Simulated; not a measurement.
# Run report: GeSi63 (charge −1), single-point calculation (part 1 of 2)

GeSi63 (defect cell, 64 atoms in the cell, total charge −1), computed with DFT PBE, scalar-relativistic, plane waves, PAW, spin-polarised.

The structure derives from a Materials Project entry.

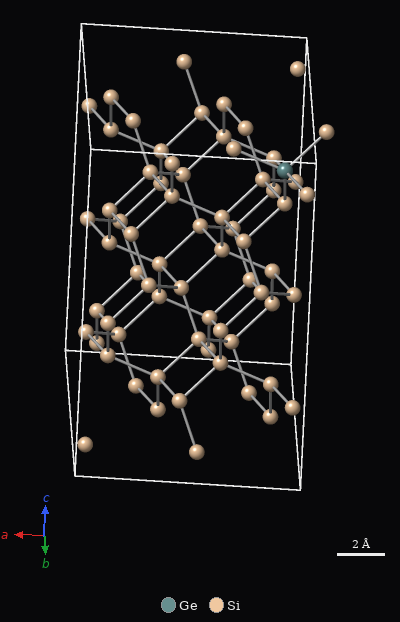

The input geometry (ball-and-stick view of the cell of the calculation, seen at an oblique angle; bonded neighbours outside the cell are drawn too). An atom can appear more than once, as a periodic image.

### Input file
```yaml
crystal:
  lattice:
    - [6.650888, 6.650889, 3.844771]
    - [-9.976333, 3.325444, 1.922386]
    - [3.325444, -9.976333, 9.611928]
  atoms:
    - { symbol: Ge, position: [0.1337720109, 0.953828721, 0.9546926159], spin: 0.2 }
    - { symbol: Si, position: [0.384353601, 0.7044246115, 0.7043542577] }
    - { symbol: Si, position: [0.1333940064, 0.7052179233, 0.2048331111] }
    - { symbol: Si, position: [0.633403832, 0.4545641522, 0.4547199227] }
    - { symbol: Si, position: [0.8832239986, 0.2048813457, 0.2050082187] }
    - { symbol: Si, position: [0.3827357255, 0.4542743308, 0.9547355054] }
    - { symbol: Si, position: [0.6332081687, 0.2047933584, 0.704662755] }
    - { symbol: Si, position: [0.1335608529, 0.4544086876, 0.4546972142] }
    - { symbol: Si, position: [0.3839207022, 0.2051741594, 0.2053327229] }
    - { symbol: Si, position: [0.1332967217, 0.2041168245, 0.7047081991] }
    - { symbol: Si, position: [0.8833170674, 0.9545318596, 0.4551565332] }
    - { symbol: Si, position: [0.633593812, 0.9543161764, 0.9543956577] }
    - { symbol: Si, position: [0.8830298289, 0.7038601157, 0.7041691465] }
    - { symbol: Si, position: [0.38356946, 0.9545062206, 0.4543856972] }
    - { symbol: Si, position: [0.63362494, 0.7039993265, 0.204890531] }
    - { symbol: Si, position: [0.8838431383, 0.4552721876, 0.9547915156] }
    - { symbol: Si, position: [0.1168700444, 0.5467631622, 0.0453125019] }
    - { symbol: Si, position: [0.3662115342, 0.2950136542, 0.7953439313] }
    - { symbol: Si, position: [0.6163796709, 0.045272859, 0.5453134928] }
    - { symbol: Si, position: [0.1163993066, 0.2952711537, 0.2951928905] }
    - { symbol: Si, position: [0.3709313046, 0.0467548707, 0.0468317385], spin: 0.2 }
    - { symbol: Si, position: [0.1165874401, 0.0450357945, 0.5452842259] }
    - { symbol: Si, position: [0.8662685319, 0.7950398156, 0.2959883972] }
    - { symbol: Si, position: [0.6170764408, 0.7951827623, 0.7951036509] }
    - { symbol: Si, position: [0.8662461391, 0.5449308858, 0.5449255542] }
    - { symbol: Si, position: [0.3666332152, 0.7953402033, 0.2949744946] }
    - { symbol: Si, position: [0.6156899173, 0.5444496209, 0.0452465634] }
    - { symbol: Si, position: [0.1164674332, 0.7922531669, 0.792323779], spin: 0.2 }
    - { symbol: Si, position: [0.3667296226, 0.5451180362, 0.5449942977] }
    - { symbol: Si, position: [0.8663148754, 0.2959640981, 0.7950587839] }
    - { symbol: Si, position: [0.6166363759, 0.2955588707, 0.2955426178] }
    - { symbol: Si, position: [0.8657088057, 0.0459421379, 0.0455282965] }
    - { symbol: Si, position: [0.0426449918, 0.1365308063, 0.9555498406], spin: 0.2 }
    - { symbol: Si, position: [0.2955222293, 0.8837233058, 0.7042947281] }
    - { symbol: Si, position: [0.544781779, 0.6340740799, 0.454950992] }
    - { symbol: Si, position: [0.043995794, 0.8843179931, 0.2059574681] }
    - { symbol: Si, position: [0.2950053553, 0.6344596329, 0.9548731183] }
    - { symbol: Si, position: [0.0448596612, 0.6338508673, 0.4550676423] }
    - { symbol: Si, position: [0.7947335741, 0.3842713578, 0.205253393] }
    - { symbol: Si, position: [0.5443322998, 0.3841050694, 0.7051487953] }
    - { symbol: Si, position: [0.7946223307, 0.1339341652, 0.4551420158] }
    - { symbol: Si, position: [0.2944362029, 0.3839914643, 0.2049900388] }
    - { symbol: Si, position: [0.545962385, 0.1342969201, 0.954867934] }
    - { symbol: Si, position: [0.0449305803, 0.383613258, 0.7048225621] }
    - { symbol: Si, position: [0.2947438405, 0.1340042501, 0.4550647139] }
    - { symbol: Si, position: [0.7950341234, 0.8841706547, 0.7051789355] }
    - { symbol: Si, position: [0.5455368279, 0.8836926709, 0.2051441191] }
    - { symbol: Si, position: [0.7936866465, 0.6337740196, 0.9553264653] }
    - { symbol: Si, position: [0.2061113294, 0.6148592066, 0.7941221281] }
    - { symbol: Si, position: [0.455194981, 0.36570009, 0.5448685133] }
    - { symbol: Si, position: [0.7051436596, 0.115793977, 0.2950337655] }
    - { symbol: Si, position: [0.2045824518, 0.3668119197, 0.0451776616] }
    - { symbol: Si, position: [0.4551166257, 0.1156604999, 0.7948626522] }
    - { symbol: Si, position: [0.205150909, 0.115914876, 0.2949987206] }
    - { symbol: Si, position: [0.9516156928, 0.8654231749, 0.0466993155], spin: 0.2 }
    - { symbol: Si, position: [0.7050354424, 0.8657989363, 0.5451470384] }
    - { symbol: Si, position: [0.9553987841, 0.6157567717, 0.2949951775] }
    - { symbol: Si, position: [0.4566335208, 0.8655143216, 0.045025298] }
    - { symbol: Si, position: [0.7051982026, 0.6156477072, 0.7949196821] }
    - { symbol: Si, position: [0.2055509438, 0.8655713877, 0.5444531593] }
    - { symbol: Si, position: [0.4550405945, 0.6156279808, 0.2947978693] }
    - { symbol: Si, position: [0.9551936389, 0.3656507854, 0.5447939526] }
    - { symbol: Si, position: [0.7059130953, 0.365938143, 0.0448758172] }
    - { symbol: Si, position: [0.9546573422, 0.1163470717, 0.794791052] }
magnetization:
  spin_polarized: true
total_charge: -1
basis:
  ecutwfc: 420
  fft_grid_basis: typed
kpoints:
  mp_grid: { grid: [1, 1, 1] }
hamiltonian:
  xc: pbe
  pseudopotentials: { kind: paw }
scf:
  occupations: { method: gaussian, width: 0.05 }
output:
  forces: true
  stress: false
  eigenvalues: true
  bader: true
  write_density: true
  volumetric_format: npy
  populations: true
```

Run on 4 threads of Arm Neoverse N1, 98 GiB of memory available, shared host.

Launch command:
```bash
dft run input.yaml --threads 4 --pin off --max-ram 10240MiB --backend cpu --events-out ev --progress --plain --runs-dir out
```

### Output
```
Engine: dft, aarch64-unknown-linux-gnu
Pseudopotentials: kind: paw
Pseudopotential: Ge, paw, valence charge 14, recommended cutoff 420 eV (normal), Ge.paw
Pseudopotential: Si, paw, valence charge 4, recommended cutoff 420 eV (normal), Si.paw
Functional definition: PBE
  parameter kappa = 0.804
  parameter beta = 0.06672455060314922
  exchange = pbe_x(kappa = kappa, mu = beta*pi^2/3)
  correlation = pbe_c(beta = beta)
Crystal: 64 atoms, lattice volume = 1360.567 Å³
Basis set: ecut = 420 eV, 26559 PW (Γ), exchange–correlation on 144×144×192 points (8 copies of the dense FFT grid, shifted against one another)
Bands: 198, of which v1, the nominal top of the filled ones, is band 134 counted from 1 (133 counted from 0)
Symmetry: 1 space group operations
Space group: P1 (ITA 1), of the structure as read, at distance tolerance 1.1e-4 Å
Magnetic group: BNS 1.1 (UNI 1), of the structure as read, at distance tolerance 1.1e-4 Å
k-points: 1
Non-local potential: Ge, projectors of the file, l = 0: 2, l = 1: 2, l = 2: 3, l = 3: 1
Non-local potential: Si, projectors of the file, l = 0: 2, l = 1: 2, l = 2: 2
PAW form: soft (Blöchl's): semilocal exchange-correlation on the pseudo side does not see the compensation charge
PAW one-centre angular grid: Ge, 590 points (default); XC on 64 Gauss nodes
PAW one-centre angular grid: Si, 110 points (default); XC on 64 Gauss nodes
Initial density: superposition of atomic densities (chi_scale 0.1, normalization cell)
Starting moments: Σ|m| = 1 μB on 5 of 64 sites
Initial wavefunctions: pseudopotential atomic-orbital guess
Functional: x = pbe(κ = 0.804, μ = 0.2195149727645171), c = pbe(β = 0.06672455060314922)
SCF iter   1: F=—  HF=-44342.903956 eV  |F-HF|=—  |Δ(HF+E_count)|=         —  Δρ=2.25e-2 (↑2.25e-2 ↓2.25e-2)  dr2=2.72e1  dr2_m=9.13e-2  M=0.162 μB ∫|m|=0.271 μB  β_m=0.30  ethr=3.10e-3  ⟨swp⟩=6.0  Hψ=1891  notcnv=0  defer=34
preconditioner: auto → Resta (q_TF=auto, 2.080 Å⁻¹)  ε∞=5.2  [insulator: Δε(μ)=1.454 eV  Ē_g=7.893 eV  σ=0.050 eV  W_gap=0.60  n_scr=204 (ndim 8)  ℏωp=16.1 eV  f_vac=0.000  D(μ)=32.92/eV (n_scr^D=204)  ε∞_Penn≈5.2]
spin=Collinear: Resta preconditioning applied to the charge; magnetization (m = ρ↑ − ρ↓) channel mixes plain (no charge-response kernel on spin).
SCF iter   2: F=—  HF=-44340.012183 eV  |F-HF|=—  |Δ(HF+E_count)|=    2.89e0  Δρ=1.68e-2 (↑1.67e-2 ↓1.68e-2)  dr2=1.54e1  dr2_m=4.58e-2  M=0.200 μB ∫|m|=0.281 μB  β_m=0.30  ethr=3.10e-3  ⟨swp⟩=1.0  Hψ=456  notcnv=0  defer=42
SCF iter   3: F=—  HF=-44336.297061 eV  |F-HF|=—  |Δ(HF+E_count)|=    3.72e0  Δρ=2.74e-3 (↑2.26e-3 ↓2.74e-3)  dr2=3.66e-1  dr2_m=2.27e-2  M=0.218 μB ∫|m|=0.282 μB  β_m=0.30  ethr=3.10e-3  ⟨swp⟩=3.0  Hψ=574  notcnv=0  defer=42
SCF iter   4: F=—  HF=-44336.334586 eV  |F-HF|=—  |Δ(HF+E_count)|=   3.75e-2  Δρ=1.77e-3 (↑1.69e-3 ↓1.77e-3)  dr2=1.49e-1  dr2_m=1.15e-2  M=0.204 μB ∫|m|=0.260 μB  β_m=0.30  ethr=1.37e-4  ⟨swp⟩=2.0  Hψ=758  notcnv=0  defer=94
SCF iter   5: F=—  HF=-44336.416531 eV  |F-HF|=—  |Δ(HF+E_count)|=   8.19e-2  Δρ=1.02e-3 (↑1.02e-3 ↓9.61e-4)  dr2=2.90e-2  dr2_m=5.83e-3  M=0.208 μB ∫|m|=0.257 μB  β_m=0.30  ethr=5.57e-5  ⟨swp⟩=2.0  Hψ=474  notcnv=0  defer=94
SCF iter   6: F=—  HF=-44336.447422 eV  |F-HF|=—  |Δ(HF+E_count)|=   3.09e-2  Δρ=6.03e-4 (↑6.03e-4 ↓5.91e-4)  dr2=9.13e-3  dr2_m=2.96e-3  M=0.210 μB ∫|m|=0.254 μB  β_m=0.30  ethr=1.09e-5  ⟨swp⟩=2.0  Hψ=572  notcnv=0  defer=94
SCF iter   7: F=—  HF=-44336.456992 eV  |F-HF|=—  |Δ(HF+E_count)|=   9.57e-3  Δρ=3.90e-4 (↑3.45e-4 ↓3.90e-4)  dr2=1.17e-3  dr2_m=1.51e-3  M=0.214 μB ∫|m|=0.254 μB  β_m=0.30  ethr=3.42e-6  ⟨swp⟩=2.0  Hψ=572  notcnv=0  defer=94
Mixer restart at iter 7: flushing history
spin-set hold released at iteration 7 (site moments contracting): the magnetisation degrees of freedom join the quasi-Newton model from the next iteration; the mixer history was flushed
SCF iter   8: F=—  HF=-44336.457574 eV  |F-HF|=—  |Δ(HF+E_count)|=   5.83e-4  Δρ=2.69e-4 (↑2.60e-4 ↓2.69e-4)  dr2=6.06e-4  dr2_m=7.78e-4  M=0.220 μB ∫|m|=0.258 μB  β_m=0.64  ethr=4.39e-7  ⟨swp⟩=2.0  Hψ=441  notcnv=0  defer=94
SCF iter   9: F=—  HF=-44336.458830 eV  |F-HF|=—  |Δ(HF+E_count)|=   1.26e-3  Δρ=4.15e-5 (↑3.89e-5 ↓4.15e-5)  dr2=5.07e-5  dr2_m=1.23e-5  M=0.247 μB ∫|m|=0.280 μB  β_m=0.62  ethr=2.27e-7  ⟨swp⟩=2.0  Hψ=564  notcnv=0  defer=94
SCF iter  10: F=—  HF=-44336.458909 eV  |F-HF|=—  |Δ(HF+E_count)|=   7.86e-5  Δρ=2.77e-5 (↑2.77e-5 ↓2.43e-5)  dr2=1.49e-5  dr2_m=6.39e-6  M=0.263 μB ∫|m|=0.297 μB  β_m=0.81  ethr=1.90e-8  ⟨swp⟩=2.0  Hψ=666  notcnv=0  defer=94
SCF iter  11: F=—  HF=-44336.459003 eV  |F-HF|=—  |Δ(HF+E_count)|=   9.43e-5  Δρ=2.06e-5 (↑2.06e-5 ↓2.03e-5)  dr2=2.30e-6  dr2_m=5.08e-6  M=0.307 μB ∫|m|=0.346 μB  β_m=0.91  ethr=5.59e-9  ⟨swp⟩=2.0  Hψ=574  notcnv=0  defer=94
SCF iter  12: F=—  HF=-44336.459048 eV  |F-HF|=—  |Δ(HF+E_count)|=   4.48e-5  Δρ=2.19e-5 (↑2.19e-5 ↓2.12e-5)  dr2=2.18e-6  dr2_m=5.76e-6  M=0.343 μB ∫|m|=0.387 μB  β_m=0.91  ethr=8.62e-10  ⟨swp⟩=3.5  Hψ=880  notcnv=0  defer=94
SCF iter  13: F=—  HF=-44336.459094 eV  |F-HF|=—  |Δ(HF+E_count)|=   4.61e-5  Δρ=2.26e-5 (↑2.23e-5 ↓2.26e-5)  dr2=1.52e-6  dr2_m=6.26e-6  M=0.379 μB ∫|m|=0.428 μB  β_m=0.95  ethr=8.18e-10  ⟨swp⟩=3.5  Hψ=852  notcnv=0  defer=94
SCF iter  14: F=—  HF=-44336.459166 eV  |F-HF|=—  |Δ(HF+E_count)|=   7.17e-5  Δρ=2.34e-5 (↑2.34e-5 ↓2.34e-5)  dr2=9.92e-7  dr2_m=6.79e-6  M=0.433 μB ∫|m|=0.490 μB  β_m=0.98  ethr=5.70e-10  ⟨swp⟩=3.0  Hψ=829  notcnv=0  defer=94
SCF iter  15: F=-44336.459249 eV  HF=-44336.459227 eV  |F-HF|=2.25e-5  |Δ(HF+E_count)|=   6.07e-5  Δρ=2.35e-5 (↑2.35e-5 ↓2.35e-5)  dr2=2.29e-6  dr2_m=6.85e-6  M=0.476 μB ∫|m|=0.539 μB  β_m=0.84  ethr=3.72e-10  ⟨swp⟩=3.0  Hψ=833  notcnv=0  defer=94
SCF iter  16: F=-44336.459335 eV  HF=-44336.459313 eV  |F-HF|=2.18e-5  |Δ(HF+E_count)|=   8.64e-5  Δρ=2.22e-5 (↑2.22e-5 ↓2.22e-5)  dr2=5.16e-7  dr2_m=6.13e-6  M=0.536 μB ∫|m|=0.609 μB  β_m=0.92  ethr=3.72e-10  ⟨swp⟩=3.0  Hψ=833  notcnv=0  defer=94
SCF iter  17: F=-44336.459303 eV  HF=-44336.459280 eV  |F-HF|=2.26e-5  |Δ(HF+E_count)|=   3.27e-5  Δρ=2.30e-5 (↑2.29e-5 ↓2.30e-5)  dr2=1.12e-6  dr2_m=6.54e-6  M=0.513 μB ∫|m|=0.583 μB  β_m=0.51  ethr=1.93e-10  ⟨swp⟩=4.0  Hψ=822  notcnv=0  defer=94  recentre
SCF iter  18: F=-44336.459434 eV  HF=-44336.459423 eV  |F-HF|=1.11e-5  |Δ(HF+E_count)|=   1.43e-4  Δρ=1.75e-5 (↑1.75e-5 ↓1.73e-5)  dr2=2.59e-6  dr2_m=3.71e-6  M=0.618 μB ∫|m|=0.706 μB  β_m=0.16  ethr=1.93e-10  ⟨swp⟩=4.0  Hψ=1038  notcnv=0  defer=94
SCF iter  19: F=-44336.459502 eV  HF=-44336.459501 eV  |F-HF|=8.16e-7  |Δ(HF+E_count)|=   7.80e-5  Δρ=6.96e-6 (↑6.34e-6 ↓6.96e-6)  dr2=1.24e-6  dr2_m=5.23e-7  M=0.704 μB ∫|m|=0.809 μB  β_m=0.98  ethr=1.93e-10  ⟨swp⟩=4.0  Hψ=975  notcnv=0  defer=94
SCF iter  20: F=-44336.459507 eV  HF=-44336.459506 eV  |F-HF|=6.59e-7  |Δ(HF+E_count)|=   5.04e-6  Δρ=4.67e-6 (↑4.67e-6 ↓4.26e-6)  dr2=2.02e-7  dr2_m=2.42e-7  M=0.715 μB ∫|m|=0.824 μB  β_m=0.99  ethr=1.93e-10  ⟨swp⟩=3.0  Hψ=724  notcnv=0  defer=94
SCF iter  21: F=-44336.459509 eV  HF=-44336.459509 eV  |F-HF|=9.72e-9  |Δ(HF+E_count)|=   3.24e-6  Δρ=2.15e-6 (↑2.15e-6 ↓1.59e-6)  dr2=1.17e-7  dr2_m=3.90e-8  M=0.739 μB ∫|m|=0.854 μB  β_m=0.96  ethr=3.75e-11  ⟨swp⟩=18.0  Hψ=3318  notcnv=0
SCF iter  22: F=-44336.459509 eV  HF=-44336.459510 eV  |F-HF|=4.69e-8  |Δ(HF+E_count)|=   3.22e-7  Δρ=1.08e-6 (↑1.08e-6 ↓4.57e-7)  dr2=7.54e-8  dr2_m=6.42e-9  M=0.736 μB ∫|m|=0.849 μB  ethr=3.75e-11  ⟨swp⟩=4.0  Hψ=1198  notcnv=0
SCF 1 converged in 22 iterations: F = -44336.459509 eV  dr2 = 7.54e-8
  greatest PAW one-centre occupation: 0.998 electrons in one spin orbital (limit 2), on the Ge atom at site 0 (counted from 0), in its partial waves of l = 2
```

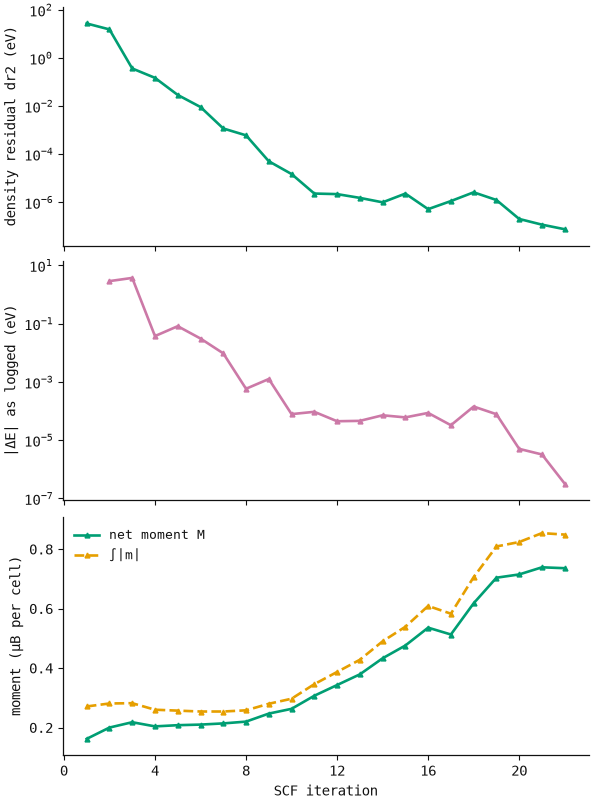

Convergence of the self-consistent field: density residual dr2, size of the energy change and magnetic moment against the SCF iteration. The residual falls unevenly and jumps up by a factor of two or more 3 times on the way down. The net moment goes from 0.2 to 0.7 μB per cell.

```
at 2 of the mixer's solves, the last at iteration 15, it left a direction of its history that read negative out of its fit and stepped the other way along it
SCF converged after 22 iterations
Magnetization: 0.7356 μB (133.8678 up, 133.1322 down)
Absolute magnetization: 0.8511 μB (∫|ρ↑−ρ↓|, with the PAW one-centre terms)
Spin contamination: 0.0005 ħ² per cell (⟨S²⟩ above its minimum at these occupations)
```

The run behind this (64 atoms in its input) took 8.5 min of wall time on 4 threads of Arm Neoverse N1. The machine was shared with other jobs. The program was a development build.
